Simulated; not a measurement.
# Single-point calculation of Al8O

The run: single-point calculation of Al8O (defect cell, 9 atoms in the cell). Method and program: DFT PBE+D3(BJ), scalar-relativistic, plane waves, PAW, PAW set soft_1, no spin polarisation.

The structure derives from a Materials Project entry. Figures and captions count atoms from 1; the log counts them from 0 in places.

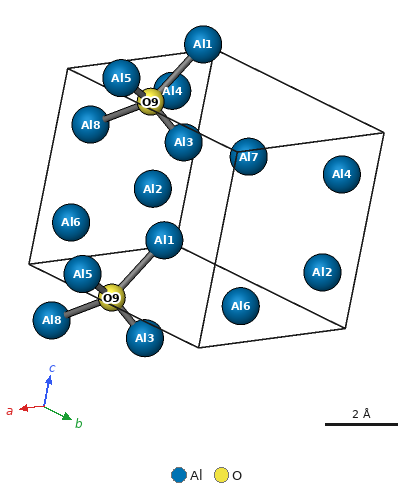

Figure 1. The input geometry (ball-and-stick view of the cell of the calculation, seen at an oblique angle; atoms are numbered from 1 in the order of the input).

**Input**
```yaml
crystal:
  lattice:
    - [-1.4017850509, 2.4279629295, -4.6750895444]
    - [-1.4017850509, 2.4279629295, 4.6750895444]
    - [5.6071402037, -1.0e-10, 0.0]
  atoms:
    - { symbol: Al, position: [0.7916666667, 0.5416666667, 0.3333333333] }
    - { symbol: Al, position: [0.2916666667, 0.0416666667, 0.3333333333] }
    - { symbol: Al, position: [0.7916666667, 0.5416666667, 0.8333333333] }
    - { symbol: Al, position: [0.2916666667, 0.0416666667, 0.8333333333] }
    - { symbol: Al, position: [0.2083333333, 0.4583333333, 0.1666666667] }
    - { symbol: Al, position: [0.7083333333, 0.9583333333, 0.1666666667] }
    - { symbol: Al, position: [0.2083333333, 0.4583333333, 0.6666666667] }
    - { symbol: Al, position: [0.7083333333, 0.9583333333, 0.6666666667] }
    - { symbol: O, position: [0.9166317082, 0.4166317082, 0.999930083] }
basis:
  ecutwfc: 420
kpoints:
  mp_grid: { grid: [8, 8, 8] }
hamiltonian:
  xc: pbe
  pseudopotentials: { kind: paw, paw: { folder: soft_1 } }
  dispersion: d3bj
scf:
  occupations: { method: gaussian, width: 0.15 }
output:
  forces: true
  stress: true
  eigenvalues: true
  write_density: true
  write_potential: true
  elf: true
  volumetric_format: npy
```

Command:
```bash
dft run input.yaml --threads 4 --pin off --max-ram 8192MiB --backend cpu --events-out ev --progress --plain --runs-dir out
```

**Log**
```
Engine: dft, aarch64-unknown-linux-gnu
Pseudopotentials: kind: paw
Pseudopotential: Al, paw, valence charge 3, recommended cutoff 420 eV (normal), [file]
Pseudopotential: O, paw, valence charge 6, recommended cutoff 420 eV (normal), [file]
Functional definition: PBE
  parameter kappa = 0.804
  parameter beta = 0.06672455060314922
  exchange = pbe_x(kappa = kappa, mu = beta*pi^2/3)
  correlation = pbe_c(beta = beta)
Crystal: 9 atoms, lattice volume = 127.293 Å³
Basis set: ecut = 420 eV, 2495 PW (Γ), exchange–correlation on 80×80×80 points (8 copies of the dense FFT grid, shifted against one another)
Bands: 24, of which v1, the nominal top of the filled ones, is band 15 counted from 1 (14 counted from 0)
Symmetry: 1 space group operations
Space group: P1 (ITA 1), of the structure as read, at distance tolerance 5.0e-5 Å
k-points: 260 of 512 (time reversal used)
Non-local potential: Al, projectors of the file, l = 0: 2, l = 1: 2, l = 2: 1
Non-local potential: O, projectors of the file, l = 0: 2, l = 1: 2, l = 2: 1
PAW form: soft (Blöchl's): semilocal exchange-correlation on the pseudo side does not see the compensation charge
PAW one-centre angular grid: Al, 110 points (default); XC on 64 Gauss nodes
PAW one-centre angular grid: O, 110 points (default); XC on 64 Gauss nodes
Initial density: superposition of atomic densities (chi_scale 0.1, normalization cell, long waves kept (reshape's long-wave potential 0.19 eV rms))
Initial wavefunctions: pseudopotential atomic-orbital guess
Functional: x = pbe(κ = 0.804, μ = 0.2195149727645171), c = pbe(β = 0.06672455060314922)
SCF iter   1: F=—  HF=-4868.588826 eV  |F-HF|=—  |Δ(HF+E_count)|=         —  Δρ=4.75e-2  dr2=6.69e0  ethr=3.10e-3  ⟨swp⟩=7.2  Hψ=35319  notcnv=0
preconditioner: auto → Kerker (q_TF=auto, 2.144 Å⁻¹)  [metal: Δε(μ)=0.002 eV  Ē_g=7.566 eV  σ=0.150 eV  W_gap=0.01  n_scr=16 (ndim 8)  ℏωp=17.4 eV  f_vac=0.000  D(μ)=3.28/eV (n_scr^D=16)]
SCF iter   2: F=—  HF=-4867.403095 eV  |F-HF|=—  |Δ(HF+E_count)|=    1.19e0  Δρ=2.94e-2  dr2=1.96e0  ethr=3.10e-3  ⟨swp⟩=2.3  Hψ=13472  notcnv=0  defer=648
SCF iter   3: F=—  HF=-4866.866263 eV  |F-HF|=—  |Δ(HF+E_count)|=   5.37e-1  Δρ=2.15e-2  dr2=7.54e-1  ethr=3.10e-3  ⟨swp⟩=2.1  Hψ=12731  notcnv=0  defer=641
SCF iter   4: F=—  HF=-4866.688820 eV  |F-HF|=—  |Δ(HF+E_count)|=   1.77e-1  Δρ=3.30e-3  dr2=1.43e-2  ethr=2.51e-3  ⟨swp⟩=2.4  Hψ=10516  notcnv=0  defer=638
SCF iter   5: F=—  HF=-4866.685032 eV  |F-HF|=—  |Δ(HF+E_count)|=   3.79e-3  Δρ=1.04e-3  dr2=9.08e-4  ethr=4.76e-5  ⟨swp⟩=2.5  Hψ=12229  notcnv=0  defer=629
SCF iter   6: F=—  HF=-4866.684819 eV  |F-HF|=—  |Δ(HF+E_count)|=   2.14e-4  Δρ=8.98e-5  dr2=1.13e-5  ethr=3.03e-6  ⟨swp⟩=2.1  Hψ=7527  notcnv=0  defer=629
SCF iter   7: F=—  HF=-4866.684792 eV  |F-HF|=—  |Δ(HF+E_count)|=   2.67e-5  Δρ=1.17e-5  dr2=2.07e-7  ethr=3.78e-8  ⟨swp⟩=2.3  Hψ=8689  notcnv=0  defer=629
SCF iter   8: F=-4866.684792 eV  HF=-4866.684792 eV  |F-HF|=1.37e-9  |Δ(HF+E_count)|=   3.18e-8  Δρ=1.67e-6  dr2=3.57e-9  ethr=3.33e-10  ⟨swp⟩=14.6  Hψ=43227  notcnv=0
SCF 1 converged in 8 iterations: F = -4866.684792 eV  dr2 = 3.57e-9
  greatest PAW one-centre occupation: 0.899 electrons in one spin orbital (limit 2), on the O atom at site 8 (counted from 0), in its partial waves of l = 0
SCF converged after 8 iterations
Free energy (F): -4866.684792 eV
Harris-Foulkes:  -4866.684792 eV  (|F-HF|=1.37e-9)
Internal energy: -4866.645830 eV  (E = F + TS)
E sigma→0 (E₀):  -4866.665311 eV
Entropy (-TS):   -0.038962 eV (-4.329 meV/atom)
Fermi energy:    9.056182 eV
--- Per-component energies (eV) ---
  E_band       = 79.476162
  E_kinetic    = 373.829650
  E_local      = -539.690020  (includes V_loc(G=0)·N_el)
  E_nonlocal   = 138.558642
  E_hartree    = 258.414161
  E_xc         = -380.034948
  E_vxc        = -333.634073  (∫ρ·V_xc dr)
  E_paw        = -3922.603326  (= ΣΔE_a)
  E_vpaw       = -76.417100  (= ΣTr[D̂ρ^β])
  E_aug_tail   = 0.000793  (compensation charges beyond the density's cutoff)
  E_ewald      = -792.091383
  E_disp       = -3.029399  (pairwise vdW)
  E_smearing   = -0.038962  (= −TS)
  E_closure    = 0.000000  (closes the sum)
  Σ components = -4866.684792   (vs F -4866.684792, Δ=0.00e0)
--- Forces (eV/Å), atoms counted from 1 ---
  atom   1  Al     0.78110225    -0.00997572     0.34137211
  atom   2  Al     0.15935344     0.89215416     0.37418704
  atom   3  Al    -7.47867451     0.04914414     9.29642993
  atom   4  Al     0.25634288    -0.91038664     0.38156811
  atom   5  Al     3.69256772     6.48881042    -9.27461716
  atom   6  Al     0.66053030    -0.67693940    -0.38130236
  atom   7  Al    -0.85292328     0.30839412    -0.37438597
  atom   8  Al    -0.38172596    -0.68111973    -0.34136610
  atom   9  O      3.16344067    -5.46010467    -0.02188558
  max |Σ_I F_I| component: 2.33e-5 eV/Å
--- Stress (GPa, compression-positive) ---
       16.302413       1.764582     -12.842919
        1.764582      14.249352      -7.402438
      -12.842936      -7.402435      27.979551
  P = ⅓ Tr σ = 19.5104 GPa (195.104 kbar)
--- Band table (eV; the first three rows and the last of 260) ---
  k-point 0: bands = ["-13.7516", "-1.7422", "-0.7639", "-0.1565", "0.4333", "3.8511", "4.3812", "4.3849", "4.7240", "5.1153", "5.3090", "5.4397", "5.4572", "6.5808", "7.1175", "8.4409", "8.7838", "10.5785", "10.7714", "11.1247", "12.6248", "15.3123", "16.0808", "16.1958"]
  k-point 1: bands = ["-13.7508", "-1.7340", "-0.7390", "-0.1318", "0.4123", "3.0677", "4.3243", "4.5776", "4.6262", "5.3137", "5.4145", "5.7080", "6.0514", "6.5670", "6.9948", "8.6187", "9.0955", "9.7626", "10.3681", "12.0868", "13.3045", "14.6418", "14.7371", "14.8977"]
  k-point 2: bands = ["-13.7487", "-1.7095", "-0.6792", "-0.0721", "0.3717", "2.2257", "4.1798", "4.3629", "4.5550", "5.4976", "5.6416", "5.8840", "6.9600", "7.2350", "7.4800", "8.6290", "8.8458", "9.2690", "10.7849", "12.9715", "13.0409", "13.0870", "13.6788", "14.5512"]
  k-point 259: bands = ["-13.7397", "-1.2552", "-0.8774", "-0.0526", "0.8591", "1.6519", "2.2496", "2.9703", "3.8533", "4.1386", "7.6565", "8.2255", "8.2765", "8.3088", "9.7539", "9.9833", "10.1220", "10.4809", "12.1374", "12.6244", "12.6952", "13.2029", "13.6477", "13.7141"]
```

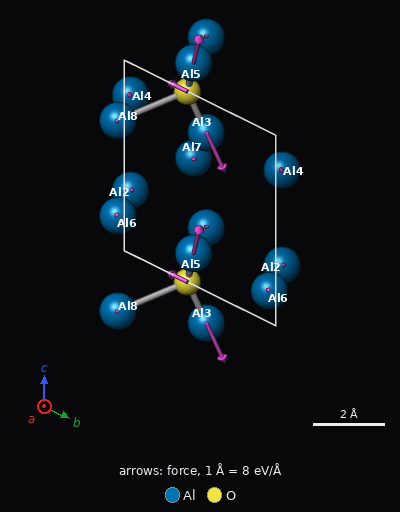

Figure 2. Forces on the atoms as pink arrows (ball-and-stick view of the cell of the calculation, along the a axis; atoms are numbered from 1 in the order of the input). The largest act on Al3 (11.93 eV/Å); Al5 (11.91 eV/Å); O9 (6.31 eV/Å). The geometry is not a stationary point of this energy.

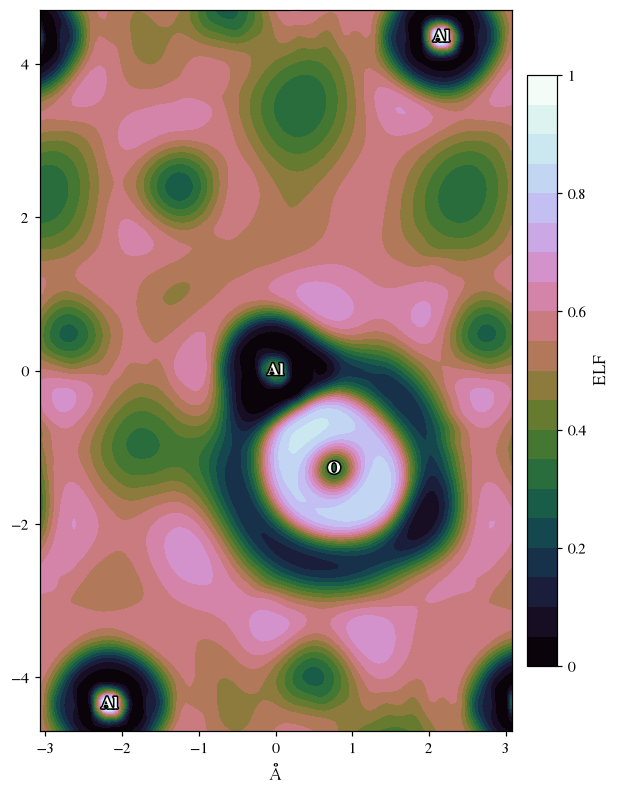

Figure 3. ELF on the (011) plane of the calculation cell. Atoms in the plane: Al and O. Al–O (1.50 Å): the ELF is about 0.85 at the midpoint. The fields are those of the smooth PAW valence density.

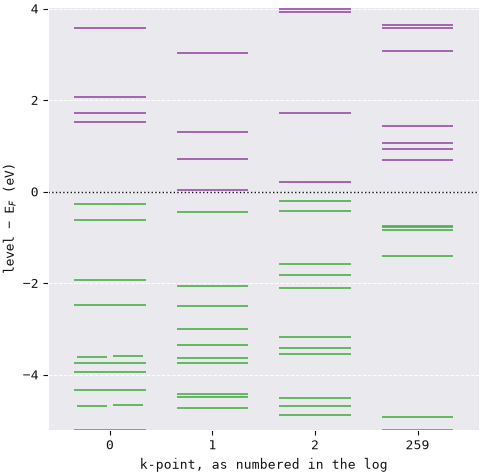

Figure 4. Kohn–Sham levels near the Fermi level (dotted) at the few k-points that the log prints; levels within 0.02 eV of each other stand side by side. The system is metallic on the full mesh.

**Key numbers**

| quantity | value |
| --- | --- |
| outcome | converged |
| electrons treated | 30 |
| free energy | −4866.6848 eV |
| Fermi energy | 9.056 eV |
| gap on the k-point mesh | none (metallic) |
| pressure | 19.51 GPa |
| largest force (length of the vector) | 11.931 eV/Å |
| hardware | 4 threads of Arm Neoverse N1, 98 GiB of memory available, shared host |
| wall time | 48 s (CPU time 3.1 min) |
| peak memory | 0.89 GiB |
